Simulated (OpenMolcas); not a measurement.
# Ni⁴⁺ among point charges: CASSCF and CASPT2 levels and susceptibility

Aim: the splitting of the states of Ni⁴⁺ in the field of 4 point charges, its lowest levels with spin-orbit coupling and its magnetic susceptibility.

The numbers are computed with OpenMolcas 26.06 (state-averaged CASSCF and CASPT2, spin-orbit coupling by RASSI with atomic mean-field integrals), except any that are marked as measured or tabulated.

## (1) Starting point

- Species: Ni⁴⁺ (nickel, Z = 28, 24 electrons)
- Basis: ANO-RCC-VTZP [6s5p3d2f1g], 59 functions
- Scalar Hamiltonian: DKH2, point nucleus
- Inactive shells: 1s 2s 2p 3s 3p
- Active space: 6 electrons in 5 orbitals (3d)
- Some configurations of this space: 3d⁶
- Orbitals: optimised for each spin and parity, averaged over all roots

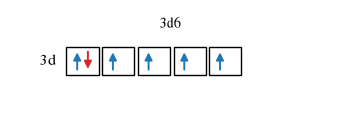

Outer shells as boxes.

The ion sits among 4 point charges of -1.5 e arranged as a tetrahedron (Td), 2.11 Å from the ion.

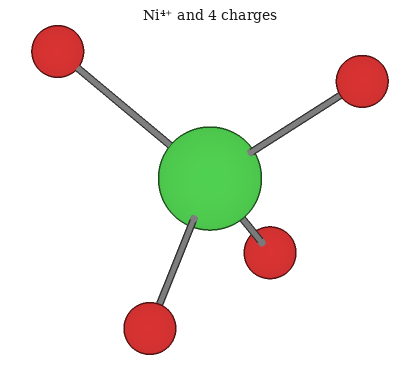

The ion and the point charges (red).

The work runs as a chain of OpenMolcas steps in one folder; each step below is one input file. Labels, J, g values, rates, χT and fits are worked out afterwards by a script from the matrices that RASSI stores.

## (2) Basis and integrals

Input file a.inp:

```
&GATEWAY
Coord
1

Ni 0.0 0.0 0.0
Basis=ANO-RCC-VTZP
Group=NoSym
NoMove
AngMom=0.0 0.0 0.0
AMFI
XField
4 Angstrom 0
1.218209 1.218209 1.218209 -1.500000
1.218209 -1.218209 -1.218209 -1.500000
-1.218209 1.218209 -1.218209 -1.500000
-1.218209 -1.218209 1.218209 -1.500000
&SEWARD
```

Run with:

```console
OMP_NUM_THREADS=1 MOLCAS_MEM=1689 MOLCAS_PROJECT=a pymolcas a.inp > a.log
```

Log:

```text
Basis set label: NI.ANO-RCC...6S5P3D2F1G.

      Electronic valence basis set:
      ------------------
      Associated Effective Charge  28.000000 au
      Associated Actual Charge     28.000000 au
      Nuclear Model: Point charge

      Shell  nPrim  nBasis  Cartesian Spherical Contaminant
         s      21       6        X
         p      15       5        X
         d      10       3                 X
         f       6       2                 X
         g       4       1                 X
                  Relativistic Douglas-Kroll-Hess integrals:
                    - DKH order of Hamiltonian: 2
                    - DKH order of Properties : 0
                  Atomic mean-field integrals
```

## (3) Reference wave functions, quintets, 5 roots

Input file a.inp:

```
&RASSCF
FileOrb=start.orb
Symmetry=1
Spin=5
nActEl=6 0 0
Inactive=9
Ras2=5
CIRoot=5 5 1
SDav=5
CIMx=300
Iter=120 100
PrWF=0.3
OrbListing=Nothing
MaxOrb=0
>>> COPY $Project.JobIph JOB001
```

Run with:

```console
OMP_NUM_THREADS=1 MOLCAS_MEM=1689 MOLCAS_PROJECT=a pymolcas a.inp > a.log
```

start.orb holds the contracted functions of the basis, ordered by shell, or the orbitals of the step before.

Log, cut to the lines that bear on the results:

```text
[...]
      Number of active orbitals                  5
[...]
      Spin quantum number                      2.0
[...]
      Active orbitals                            5
[...]
      Number of CSFs                             5
      Number of root(s) required                 5
[...]
      Convergence after  8 iterations
[...]
      Natural orbitals and occupation numbers for root  1
      sym 1:   1.000000   1.000000   2.000000   1.000000   1.000000
      Natural orbitals and occupation numbers for root  2
      sym 1:   1.000000   1.000000   1.000000   1.000000   2.000000
      Natural orbitals and occupation numbers for root  3
      sym 1:   2.000000   1.000000   1.000000   1.000000   1.000000
::    RASSCF root number  1 Total energy:  -1521.08252351
::    RASSCF root number  2 Total energy:  -1521.08252351
::    RASSCF root number  3 Total energy:  -1521.08061640
::    RASSCF root number  4 Total energy:  -1521.08061640
::    RASSCF root number  5 Total energy:  -1521.08061640
```

## (4) CASSCF: triplets, 45 roots

Input file a.inp:

```
&RASSCF
FileOrb=start.orb
Symmetry=1
Spin=3
nActEl=6 0 0
Inactive=9
Ras2=5
CIRoot=45 45 1
SDav=45
CIMx=300
Iter=120 100
PrWF=0.3
OrbListing=Nothing
MaxOrb=0
>>> COPY $Project.JobIph JOB002
```

Log, cut to the lines that bear on the results:

```text
[...]
      Number of active orbitals                  5
[...]
      Spin quantum number                      1.0
[...]
      Active orbitals                            5
[...]
      Number of CSFs                            45
      Number of root(s) required                45
[...]
      Convergence after  7 iterations
[...]
      Natural orbitals and occupation numbers for root  1
      sym 1:   0.886133   1.035488   1.520212   1.039864   1.518303
      Natural orbitals and occupation numbers for root  2
      sym 1:   0.889878   1.042231   1.516744   1.030805   1.520342
      Natural orbitals and occupation numbers for root  3
      sym 1:   1.039139   0.890724   1.515990   1.033381   1.520766
::    RASSCF root number  1 Total energy:  -1520.94985190
::    RASSCF root number  2 Total energy:  -1520.94985190
::    RASSCF root number  3 Total energy:  -1520.94985190
[...]
::    RASSCF root number 27 Total energy:  -1520.91423965
::    RASSCF root number 28 Total energy:  -1520.91307874
::    RASSCF root number 29 Total energy:  -1520.91307874
::    RASSCF root number 30 Total energy:  -1520.91307874
```

## (5) Reference wave functions, singlets, 50 roots

Input file a.inp:

```
&RASSCF
FileOrb=start.orb
Symmetry=1
Spin=1
nActEl=6 0 0
Inactive=9
Ras2=5
CIRoot=50 50 1
SDav=50
CIMx=300
Iter=120 100
PrWF=0.3
OrbListing=Nothing
MaxOrb=0
>>> COPY $Project.JobIph JOB003
```

Log, cut to the lines that bear on the results:

```text
[...]
      Number of active orbitals                  5
[...]
      Spin quantum number                      0.0
[...]
      Active orbitals                            5
[...]
      Number of CSFs                            50
      Number of root(s) required                50
[...]
      Convergence after  7 iterations
[...]
      Natural orbitals and occupation numbers for root  1
      sym 1:   0.935273   1.724226   1.439826   1.088263   0.812411
      Natural orbitals and occupation numbers for root  2
      sym 1:   0.802368   1.439826   1.724226   0.955359   1.078220
      Natural orbitals and occupation numbers for root  3
      sym 1:   0.924176   1.279510   1.847554   0.873853   1.074908
::    RASSCF root number  1 Total energy:  -1520.88396187
::    RASSCF root number  2 Total energy:  -1520.88396187
::    RASSCF root number  3 Total energy:  -1520.88381396
[...]
::    RASSCF root number 27 Total energy:  -1520.81924477
::    RASSCF root number 28 Total energy:  -1520.81924477
::    RASSCF root number 29 Total energy:  -1520.77903181
::    RASSCF root number 30 Total energy:  -1520.77903181
```

## (6) State interaction with spin-orbit coupling

Input file a.inp:

```
&RASSI
NrOfJobIphs=3 5 45 50
1 2 3 4 5
1 2 3 4 5 6 7 8 9 10 11 12 13 14 15 16 17 18 19 20 21 22 23 24 25 26 27
28 29 30 31 32 33 34 35 36 37 38 39 40 41 42 43 44 45
1 2 3 4 5 6 7 8 9 10 11 12 13 14 15 16 17 18 19 20 21 22 23 24 25 26 27
28 29 30 31 32 33 34 35 36 37 38 39 40 41 42 43 44 45 46 47 48 49 50
IphNames
JOB001
JOB002
JOB003
EJob
SpinOrbit
DIPRint=1.0
SOCoupling=1000.0
Subsets=2
Property=9
'ANGMOM' 1 'ANGMOM' 2 'ANGMOM' 3 'MLTPL  1' 1 'MLTPL  1' 2 'MLTPL  1' 3
'AMFI' 1 'AMFI' 2 'AMFI' 3
SOProperty=3
'ANGMOM' 1 'ANGMOM' 2 'ANGMOM' 3
```

Log, cut to the lines that bear on the results:

```text
SPIN-FREE ENERGIES:
  (Shifted by EMIN (a.u.) =      -1521.0825235131)
 SF State       Relative EMIN(au)   Rel lowest level(eV)    D:o, cm**(-1)      L_eff
     1             0.0000000000        0.0000000000              0.0000         2.0
     2             0.0000000000        0.0000000000              0.0000         2.0
     3             0.0019071132        0.0518951947            418.5630         2.0
     4             0.0019071132        0.0518951947            418.5630         2.0
     5             0.0019071132        0.0518951947            418.5630         2.0
     6             0.1326716155        3.6101785719          29118.0539         5.0
     7             0.1326716155        3.6101785719          29118.0539         5.0
     8             0.1326716155        3.6101785719          29118.0539         5.0
     9             0.1329815666        3.6186127712          29186.0803         5.0
    10             0.1329815666        3.6186127712          29186.0803         5.0
[...]
Eigenvalues of complex Hamiltonian:
   -----------------------------------
  (Shifted by EMIN (a.u.) =      -1521.0825235131)
 SO State       Relative EMIN(au)   Rel lowest level(eV)    D:o, cm**(-1)     J-value
     1            -0.0033918965        0.0000000000              0.0000         3.2
     2            -0.0032409838        0.0041065433             33.1215         3.7
     3            -0.0032409838        0.0041065433             33.1215         3.4
     4            -0.0032409838        0.0041065433             33.1215         2.1
     5            -0.0031141955        0.0075566281             60.9483         3.1
     6            -0.0031141955        0.0075566281             60.9483         3.2
     7            -0.0027363305        0.0178388606            143.8801         3.5
     8            -0.0027363305        0.0178388606            143.8801         3.0
     9            -0.0027363305        0.0178388606            143.8801         3.0
    10            -0.0001846848        0.0872726752            703.9016         2.4
    11             0.0007578627        0.1129207013            910.7669         2.4
[...]
```

Time for these steps: 25 s (1 thread of Arm Neoverse V1, shared host).

States without spin-orbit coupling:

| state | degeneracy | E (cm-1) | free-ion L (%) |
| --- | --- | --- | --- |
| 5E | 2 | 0 | D (100) |
| 5T2 | 3 | 419 | D (100) |
| 3T1 | 3 | 29118 | H (100) |
| 3E | 2 | 29186 | H (100) |
| 3T2 | 3 | 29447 | H (100) |
| 3T1 | 3 | 29543 | H (100) |
| 3T1 | 3 | 32696 | P (95) |
| 3A2 | 1 | 33540 | F (100) |
| 3T2 | 3 | 33665 | F (100) |
| 3T1 | 3 | 33828 | F (95) |
| 3A1 | 1 | 36732 | G (100) |
| 3T1 | 3 | 36865 | G (100) |
| 3E | 2 | 36934 | G (100) |
| 3T2 | 3 | 37189 | G (100) |
| 1E | 2 | 43579 | I (100) |
| 1T2 | 3 | 43612 | I (100) |
| 1A2 | 1 | 43706 | I (100) |
| 1T2 | 3 | 44002 | I (100) |
| 1T1 | 3 | 44053 | I (99) |
| 1A1 | 1 | 44095 | I (97) |
| 1T2 | 3 | 45959 | G (99) |
| 1E | 2 | 46315 | G (100) |
| 1T1 | 3 | 46458 | G (99) |
| 1A1 | 1 | 46636 | G (97) |

With spin-orbit coupling:

```
E (cm-1)  Degeneracy  Label  2S+1
     0.0           1     A1     5
    33.1           3     T1     5
    60.9           2      E     5
   143.9           3     T2     5
   703.9           1     A2     5
   910.8           3     T2     5
    1084           3     T1     5
    1504           2      E     5
    1632           3     T2     5
    1950           3     T1     5
    2130           1     A1     5
   29398           1     A1     3
   29441           3     T1     3
   29489           3     T2     3
   29720           1     A2     3
   29765           3     T2     3
   29774           2      E     3
   29873           3     T1     3
   29882           2      E     3
   30098           3     T2     3
   30144           3     T2     3
   30181           3     T1     3
   30390           2      E     3
   30468           3     T1     3
```

The table of states holds 24 of 43 computed; the rest, higher up, is left out.

Powder χT (cm³ K/mol): 0.48 at 2 K, 1.19 at 5 K, 2.34 at 10 K, 3.88 at 20 K, 5.04 at 50 K, 5.38 at 100 K, 5.47 at 150 K, 5.51 at 200 K, 5.53 at 250 K, 5.53 at 300 K.

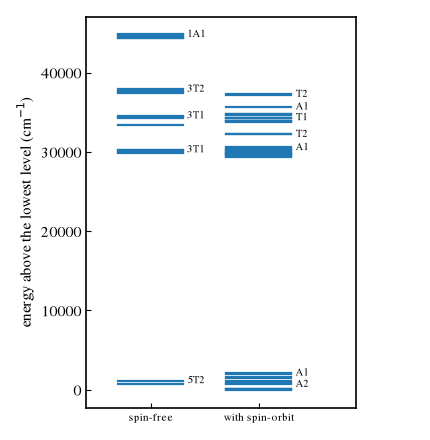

The states in the field without (left) and with (right) spin-orbit coupling.

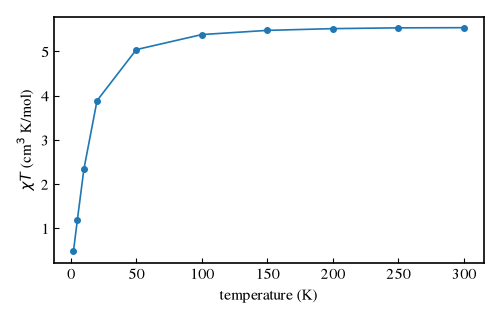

χT against temperature.

Orbitals of the lowest block (energies include the constant potential of the surroundings):

| shell | space | energy (hartree) | mean occupation | ⟨r²⟩ (bohr²) |
| --- | --- | --- | --- | --- |
| 1s | inactive | -309.6261 | 2.000 | 0.00389 |
| 2s | inactive | -39.5234 | 2.000 | 0.0700 |
| 2p | inactive | -33.9828 | 6.000 | 0.0566 |
| 3s | inactive | -5.7824 | 2.000 | 0.614 |
| 3p | inactive | -4.0524 | 6.000 | 0.676 |
| 3d | RAS2 |  | 6.000 | 0.863 |

(Part 1 of 2 ends here.)
